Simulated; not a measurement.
# How much light CsBr reflects

CsBr, cubic, space group Pm3̄m (No. 221), with a = 4.286 Å. The response was computed with PBE, for independent particles, on a mesh of 12 × 12 × 12 k-points, with Gaussian lines of 0.25 eV full width. The curve follows from the dielectric function.

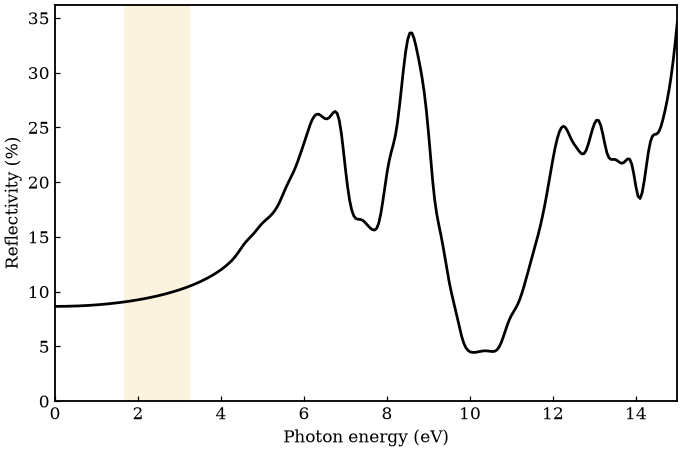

At normal incidence a surface in air reflects 9.3 % of light of 2.0 eV. Visible light is shaded. All of it lies below the calculated gap, so a perfect crystal would be colourless at this level.

Excitons, which would raise the index near the gap, are left out. Local fields are left out too. Since PBE tends to underestimate gaps, a measured index is probably lower.

The run (SCF and optical response, PBE, CsBr, 2 atoms, k-mesh 5×5×5, cutoff 420 eV, dense mesh 12×12×12) took 21 s on 4 threads of Arm Neoverse N1, shared host.
